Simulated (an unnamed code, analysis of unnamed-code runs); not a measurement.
# monolayer As2O3 with As_O (site 2), part 2 of 3

We look for the structure, spin, formation energy and gap states of neutral As_O (site 2) in monolayer As2O3. Model: a cell of 60 host atoms with 1 O taken out and 1 As put in.

unnamed code; plane-wave PAW DFT, PBE; supercells relaxed in a periodic cell with vacuum, the primitive cell and the final single points with the Coulomb interaction cut along the normal.

So far, gap on the k-mesh (eV): step 4 (band edges against the vacuum level) 3.98.

### 5. Relaxing the neutral defect

Level of this step: plane-wave PAW DFT, PBE, fully periodic cell with vacuum; relaxation of a defect in a monolayer at fixed charge, a uniform background where charged (unnamed code).

Atoms start from random displacements, so no symmetry is imposed. The relaxation runs in a plain periodic cell, 16 Å high against 31 Å with the cut-off, with 14 Å between the perfect sheet and its image; that is cheaper, but a defect with a dipole feels the field of its images there. The electron count is odd, and the moment is held at 1 μB.

File q0_M1.relax/input.yaml:

```yaml
crystal:
  lattice:
    - [16.76885073, 0.0, 0.0]
    - [0.0, 14.11410826, 0.0]
    - [0.0, 0.0, 16.0]
  atoms:
    - { symbol: As, position: [0.00417399, 0.00159969, 0.43336031] }
    - { symbol: As, position: [0.4578637, 0.16826636, 0.56663969] }
    - { symbol: As, position: [0.1723828, 0.3181694, 0.53009401] }
    - { symbol: As, position: [0.28965489, 0.15150274, 0.46990599] }
    - { symbol: O, position: [0.46694556, 0.21812698, 0.46111993] }
    - { symbol: O, position: [0.49509213, 0.05146031, 0.53888007] }
    - { symbol: O, position: [0.10986156, 0.31475482, 0.43611059] }
    - { symbol: O, position: [0.35217613, 0.14808815, 0.56388941] }
    - { symbol: O, position: [0.2606269, 0.27518911, 0.47596601] }
    - { symbol: O, position: [0.20141079, 0.10852245, 0.52403399] }
    - { symbol: As, position: [0.00417399, 0.33493302, 0.43336031] }
    - { symbol: As, position: [0.4578637, 0.50159969, 0.56663969] }
    - { symbol: As, position: [0.1723828, 0.65150274, 0.53009401] }
    - { symbol: As, position: [0.28965489, 0.48483607, 0.46990599] }
    - { symbol: O, position: [0.46694556, 0.55146031, 0.46111993] }
    - { symbol: O, position: [0.49509213, 0.38479364, 0.53888007] }
    - { symbol: O, position: [0.10986156, 0.64808815, 0.43611059] }
    - { symbol: As, position: [0.35217613, 0.48142148, 0.56388941] }
    - { symbol: O, position: [0.2606269, 0.60852245, 0.47596601] }
    - { symbol: O, position: [0.20141079, 0.44185578, 0.52403399] }
    - { symbol: As, position: [0.00417399, 0.66826636, 0.43336031] }
    - { symbol: As, position: [0.4578637, 0.83493302, 0.56663969] }
    - { symbol: As, position: [0.1723828, 0.98483607, 0.53009401] }
    - { symbol: As, position: [0.28965489, 0.8181694, 0.46990599] }
    - { symbol: O, position: [0.46694556, 0.88479364, 0.46111993] }
    - { symbol: O, position: [0.49509213, 0.71812698, 0.53888007] }
    - { symbol: O, position: [0.10986156, 0.98142148, 0.43611059] }
    - { symbol: O, position: [0.35217613, 0.81475482, 0.56388941] }
    - { symbol: O, position: [0.2606269, 0.94185578, 0.47596601] }
    - { symbol: O, position: [0.20141079, 0.77518911, 0.52403399] }
    - { symbol: As, position: [0.50417399, 0.00159969, 0.43336031] }
    - { symbol: As, position: [0.9578637, 0.16826636, 0.56663969] }
    - { symbol: As, position: [0.6723828, 0.3181694, 0.53009401] }
    - { symbol: As, position: [0.78965489, 0.15150274, 0.46990599] }
    - { symbol: O, position: [0.96694556, 0.21812698, 0.46111993] }
    - { symbol: O, position: [0.99509213, 0.05146031, 0.53888007] }
    - { symbol: O, position: [0.60986156, 0.31475482, 0.43611059] }
    - { symbol: O, position: [0.85217613, 0.14808815, 0.56388941] }
    - { symbol: O, position: [0.7606269, 0.27518911, 0.47596601] }
    - { symbol: O, position: [0.70141079, 0.10852245, 0.52403399] }
    - { symbol: As, position: [0.50417399, 0.33493302, 0.43336031] }
    - { symbol: As, position: [0.9578637, 0.50159969, 0.56663969] }
    - { symbol: As, position: [0.6723828, 0.65150274, 0.53009401] }
    - { symbol: As, position: [0.78965489, 0.48483607, 0.46990599] }
    - { symbol: O, position: [0.96694556, 0.55146031, 0.46111993] }
    - { symbol: O, position: [0.99509213, 0.38479364, 0.53888007] }
    - { symbol: O, position: [0.60986156, 0.64808815, 0.43611059] }
    - { symbol: O, position: [0.85217613, 0.48142148, 0.56388941] }
    - { symbol: O, position: [0.7606269, 0.60852245, 0.47596601] }
    - { symbol: O, position: [0.70141079, 0.44185578, 0.52403399] }
    - { symbol: As, position: [0.50417399, 0.66826636, 0.43336031] }
    - { symbol: As, position: [0.9578637, 0.83493302, 0.56663969] }
    - { symbol: As, position: [0.6723828, 0.98483607, 0.53009401] }
    - { symbol: As, position: [0.78965489, 0.8181694, 0.46990599] }
    - { symbol: O, position: [0.96694556, 0.88479364, 0.46111993] }
    - { symbol: O, position: [0.99509213, 0.71812698, 0.53888007] }
    - { symbol: O, position: [0.60986156, 0.98142148, 0.43611059] }
    - { symbol: O, position: [0.85217613, 0.81475482, 0.56388941] }
    - { symbol: O, position: [0.7606269, 0.94185578, 0.47596601] }
    - { symbol: O, position: [0.70141079, 0.77518911, 0.52403399] }
basis:
  ecutwfc: 420
  xc_grid: 2
hamiltonian:
  xc: pbe
kpoints:
  mp_grid: { grid: [1, 1, 1] }
magnetization:
  spin_polarized: true
  initial_magnetization: 1
  spin_locking: { lock_magnetization: hard }
scf:
  occupations: { method: fixed }
  max_iter: 60
output:
  forces: true
relax:
  f_tol: 0.02
  max_steps: 80
  random_displacement: { amplitude: 0.05, seed: 5566 }
```

On the command line:

```console
> dft run input.yaml --threads 8 --pin off --max-ram 13189MiB --backend cpu --events-out ev --progress --plain --runs-dir out
```

Numbers of over 12 decimals in the logs are rounded to 6 here.

The program printed:

```text
[...]
Crystal: 60 atoms, lattice volume = 3786.838 Å³
Basis set: ecut = 420 eV, 73979 PW (Γ), exchange–correlation on 240×192×216 points (8 copies of the dense FFT grid, shifted against one another)
Bands: 353, of which v1, the nominal top of the filled ones, is band 293 counted from 1 (292 counted from 0)
Symmetry: 1 space group operations
k-points: 1
[...]
Starting moments: Σ|m| = 1 μB on 60 of 60 sites
[...]
SCF iter   1: F=—  HF=-141288.917268 eV  |F-HF|=—  |Δ(HF+E_count)|=         —  Δρ=3.66e-2 (↑3.61e-2 ↓3.66e-2)  dr2=2.04e2  dr2_m=1.03e-1  M=1.000 μB ∫|m|=1.094 μB  β_m=0.30  ethr=3.10e-3  ⟨swp⟩=4.0  Hψ=2488  notcnv=0  defer=112
[...]
spin=Collinear: Resta preconditioning applied to the charge; magnetization (m = ρ↑ − ρ↓) channel mixes plain (no charge-response kernel on spin).
SCF iter   2: F=—  HF=-141236.406986 eV  |F-HF|=—  |Δ(HF+E_count)|=    5.25e1  Δρ=1.15e-2 (↑1.14e-2 ↓1.15e-2)  dr2=1.50e1  dr2_m=4.64e-2  M=1.000 μB ∫|m|=1.075 μB  β_m=0.34  ethr=3.10e-3  ⟨swp⟩=3.0  Hψ=1149  notcnv=0  defer=105
[...]
SCF iter  12: F=-141233.273082 eV  HF=-141233.273082 eV  |F-HF|=6.88e-8  |Δ(HF+E_count)|=   4.92e-7  Δρ=1.39e-6 (↑1.25e-6 ↓1.39e-6)  dr2=1.29e-7  dr2_m=2.50e-8  M=1.000 μB ∫|m|=1.092 μB  ethr=9.83e-11  ⟨swp⟩=3.0  Hψ=1863  notcnv=0
SCF 1 converged in 12 iterations: F = -141233.273082 eV  dr2 = 1.29e-7
[...]
relax step   1: F+E_penalty+E_count = -141233.27308219 eV  Δ(F+E_penalty+E_count) = +0.000e0 eV  max|allowed force component| = 2.192e1 eV/Å  Δτ_max = 0.0000 Å  (12 SCF iters, dr2 threshold 1.00e-5 eV, accepted)
[...]
relax step   2: F+E_penalty+E_count = -141241.46761562 eV  Δ(F+E_penalty+E_count) = -8.195e0 eV  max|allowed force component| = 7.652e0 eV/Å  Δτ_max = 0.1948 Å  (9 SCF iters, dr2 threshold 1.00e-4 eV, accepted)
relax step   3: F+E_penalty+E_count = -141243.97258486 eV  Δ(F+E_penalty+E_count) = -2.505e0 eV  max|allowed force component| = 2.412e0 eV/Å  Δτ_max = 0.1966 Å  (9 SCF iters, dr2 threshold 1.00e-4 eV, accepted)
relax step   4: F+E_penalty+E_count = -141244.64831669 eV  Δ(F+E_penalty+E_count) = -6.757e-1 eV  max|allowed force component| = 1.119e0 eV/Å  Δτ_max = 0.1945 Å  (8 SCF iters, dr2 threshold 1.00e-4 eV, accepted)
relax step   5: F+E_penalty+E_count = -141244.81402925 eV  Δ(F+E_penalty+E_count) = -1.657e-1 eV  max|allowed force component| = 4.211e-1 eV/Å  Δτ_max = 0.1947 Å  (8 SCF iters, dr2 threshold 1.00e-4 eV, accepted)
relax step   6: F+E_penalty+E_count = -141244.88271203 eV  Δ(F+E_penalty+E_count) = -6.868e-2 eV  max|allowed force component| = 4.739e-1 eV/Å  Δτ_max = 0.2000 Å  (9 SCF iters, dr2 threshold 2.51e-5 eV, accepted)
relax step   7: F+E_penalty+E_count = -141244.91454315 eV  Δ(F+E_penalty+E_count) = -3.183e-2 eV  max|allowed force component| = 1.885e-1 eV/Å  Δτ_max = 0.2000 Å  (9 SCF iters, dr2 threshold 3.18e-5 eV, accepted)
relax step   8: F+E_penalty+E_count = -141244.92405233 eV  Δ(F+E_penalty+E_count) = -9.509e-3 eV  max|allowed force component| = 5.373e-2 eV/Å  Δτ_max = 0.1059 Å  (9 SCF iters, dr2 threshold 5.62e-6 eV, accepted)
relax step   9: F+E_penalty+E_count = -141244.92830639 eV  Δ(F+E_penalty+E_count) = -4.254e-3 eV  max|allowed force component| = 1.975e-2 eV/Å  Δτ_max = 0.0512 Å  (11 SCF iters, accepted)
relax step  10: F+E_penalty+E_count = -141244.93105932 eV  Δ(F+E_penalty+E_count) = -2.753e-3 eV  max|allowed force component| = 2.423e-2 eV/Å  Δτ_max = 0.0646 Å  (12 SCF iters, accepted)
relax step  11: F+E_penalty+E_count = -141244.93226927 eV  Δ(F+E_penalty+E_count) = -1.210e-3 eV  max|allowed force component| = 2.780e-2 eV/Å  Δτ_max = 0.0480 Å  (11 SCF iters, accepted)
relax step  12: F+E_penalty+E_count = -141244.93330718 eV  Δ(F+E_penalty+E_count) = -1.038e-3 eV  max|allowed force component| = 2.280e-2 eV/Å  Δτ_max = 0.0427 Å  (10 SCF iters, dr2 threshold 7.73e-7 eV, accepted)
relax step  13: F+E_penalty+E_count = -141244.93035425 eV  Δ(F+E_penalty+E_count) = +2.953e-3 eV  max|allowed force component| = 1.385e-1 eV/Å  Δτ_max = 0.0913 Å  (11 SCF iters, rejected (line search))
relax step  14: F+E_penalty+E_count = -141244.93413214 eV  Δ(F+E_penalty+E_count) = -8.250e-4 eV  max|allowed force component| = 4.511e-2 eV/Å  Δτ_max = 0.0447 Å  (11 SCF iters, accepted)
relax step  15: F+E_penalty+E_count = -141244.93473753 eV  Δ(F+E_penalty+E_count) = -6.054e-4 eV  max|allowed force component| = 3.073e-2 eV/Å  Δτ_max = 0.0593 Å  (9 SCF iters, dr2 threshold 1.37e-6 eV, accepted)
relax step  16: F+E_penalty+E_count = -141244.93518398 eV  Δ(F+E_penalty+E_count) = -4.465e-4 eV  max|allowed force component| = 1.446e-2 eV/Å  Δτ_max = 0.0141 Å  (8 SCF iters, dr2 threshold 4.38e-7 eV, accepted)
[...]
relax step  17: F+E_penalty+E_count = -141244.93518399 eV  Δ(F+E_penalty+E_count) = -1.144e-8 eV  max|allowed force component| = 1.446e-2 eV/Å  Δτ_max = 0.0000 Å  (3 SCF iters, accepted)
SCF converged after 3 iterations
Magnetization: 1.0000 μB (293.0000 up, 292.0000 down)
Absolute magnetization: 1.1267 μB (∫|ρ↑−ρ↓|, with the PAW one-centre terms)
[...]
Per-site moments (μB) at R_I (Å): [(4.947415865582629e-7, 0.740305), (3.3889127331804606e-5, 0.740764), (-0.000121113, 0.745111), [... 57 left out ...]
Free energy (F): -141244.935184 eV
[...]
Internal energy: -141244.935184 eV  (E = F + TS)
E sigma→0 (E₀):  -141244.935184 eV
Fermi energy:    -2.737192 (↑ -2.855200, ↓ -2.737192) eV
[...]
--- Forces (eV/Å), atoms counted from 1 ---
  atom   1  As    -0.00023606     0.00322294     0.00126155
  atom   2  As     0.00945969     0.00715266     0.00247946
  atom   3  As     0.00202640    -0.00107682     0.00554929
  [... 5 atoms left out ...]
  atom   9  O      0.00226103     0.00795771     0.00660043
  [... 2 atoms left out ...]
  atom  12  As    -0.01446046     0.00735638    -0.00192996
  [... 1 atom left out ...]
  atom  14  As     0.00393199    -0.00651233    -0.01022908
  atom  15  O     -0.00019388    -0.00295241     0.00080706
  atom  16  O      0.00422923    -0.01325797     0.00052666
  [... 1 atom left out ...]
  atom  18  As     0.00016086    -0.00159477     0.00700744
  atom  19  O      0.00824612     0.00255427    -0.00202101
  atom  20  O      0.00153331     0.00593840     0.00268432
  [... 20 atoms left out ...]
  atom  41  As    -0.00256065     0.00380791     0.00604049
  [... 19 atoms left out ...]
  max |Σ_I F_I| component: 8.40e-6 eV/Å
--- Relaxed structure (17 steps of the walk, 16 accepted, 0 SCFs on fresh bases) ---
  F+E_penalty+E_count = -141244.93518399 eV   max|allowed force component| = 1.446e-2 eV/Å
  atoms:
    - { symbol: As, position: [0.008010, 0.004912, 0.427414] }
    - { symbol: As, position: [0.459659, 0.167030, 0.569345] }
    - { symbol: As, position: [0.167232, 0.312672, 0.543796] }
    [... 5 atoms left out ...]
    - { symbol: O, position: [0.261386, 0.271513, 0.500920] }
    [... 2 atoms left out ...]
    - { symbol: As, position: [0.491471, 0.508821, 0.578740] }
    [... 1 atom left out ...]
    - { symbol: As, position: [0.291812, 0.479412, 0.500186] }
    - { symbol: O, position: [0.462230, 0.558110, 0.476141] }
    - { symbol: O, position: [0.493731, 0.384391, 0.545997] }
    [... 1 atom left out ...]
    - { symbol: As, position: [0.354773, 0.504874, 0.640942] }
    - { symbol: O, position: [0.256809, 0.600860, 0.485317] }
    - { symbol: O, position: [0.197311, 0.435549, 0.545320] }
    [... 20 atoms left out ...]
    - { symbol: As, position: [0.497710, 0.339348, 0.438659] }
    [... 19 atoms left out ...]
```

The job ended after 17 min (8 threads of Arm Neoverse N1, shared host; peak memory 6.3 GiB; 2.1 h of CPU time).

In the next tables energies count from the displaced start, and moves from the positions in the input.

Relaxation path:

```
step  energy less that of the first step (eV)  largest force component (eV/Å)
   1                                   0.0000                         21.9250
   2                                  -8.1945                          7.6519
   3                                 -10.6995                          2.4123
   4                                 -11.3752                          1.1186
   5                                 -11.5409                          0.4211
   6                                 -11.6096                          0.4739
   7                                 -11.6415                          0.1885
   8                                 -11.6510                          0.0537
   9                                 -11.6552                          0.0198
  10                                 -11.6580                          0.0242
  11                                 -11.6592                          0.0278
  12                                 -11.6602                          0.0228
  13                                 -11.6573                          0.1385
  14                                 -11.6610                          0.0451
  15                                 -11.6617                          0.0307
  16                                 -11.6621                          0.0145
  17                                 -11.6621                          0.0145
```

Relaxation step 13 was tried and not accepted.

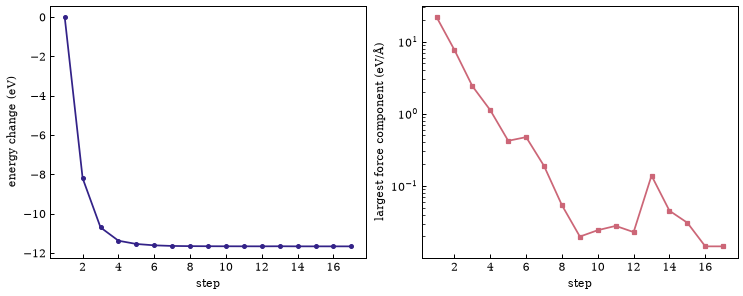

Energy and largest force along the relaxation.

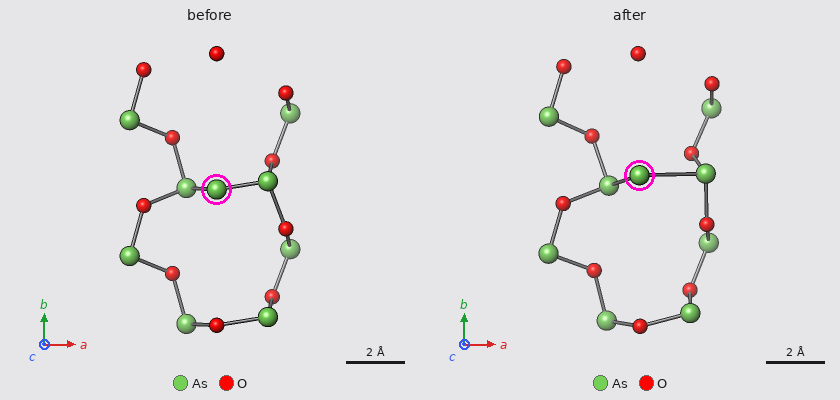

Before and after: the atoms that start within 5 Å of the centre. As18, which moves most, is ringed if it is among them. Bonds to atoms that aren't drawn are left out.

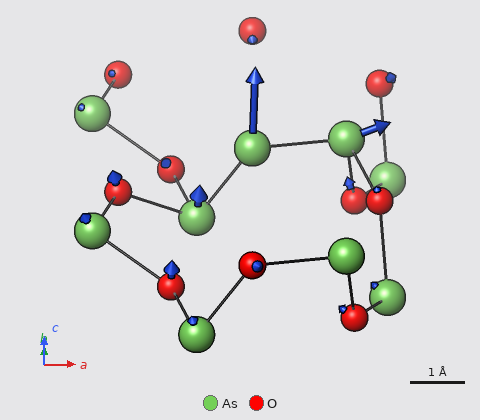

Displacements in the relaxation from the typed sites near the centre, scaled, the mean shift taken out; the longest in the cell stands for 1.27 Å. Bonds to atoms that aren't drawn are left out.

The atoms that moved most (Å, from the sites as typed, ahead of the random displacement, the mean shift of all atoms taken out):

```
atom      dx      dy      dz  length
As18   0.047   0.330   1.226   1.270
As12   0.567   0.101   0.187   0.605
As14   0.039  -0.078   0.478   0.485
  O9   0.016  -0.053   0.392   0.396
 O20  -0.066  -0.090   0.334   0.352
 O40  -0.036  -0.013  -0.342   0.344
 O39  -0.059  -0.003  -0.282   0.288
 O59  -0.002  -0.016  -0.283   0.283
```

The atoms nearest to the centre after the run:

```
atom  distance (Å)
As18         1.265
As14         1.458
As12         2.368
 O15         2.566
 O19         2.669
 O20         2.703
 O16         2.738
  O9         3.476
```

With the common shift of the atoms taken out, the largest displacement is 1.27 Å, and the sheet with its defect is 1.28 Å thicker than the perfect one.

[end of part 2 of 3]

[Logs are printed without paths, hosts, clocks, repeated set-up lines and the standing remarks that a program may print on its own settings, such as how far it seeks lower states.]

[Hosts, paths, dates, database ids (printed as entryN), source tags and the programs' standing remarks are cut or masked in the printed files.]

[Maps of the electrostatic potential energy from the unnamed code leave out the sawtooth potential of an applied field or a dipole correction, so their vacuum need not be flat.]
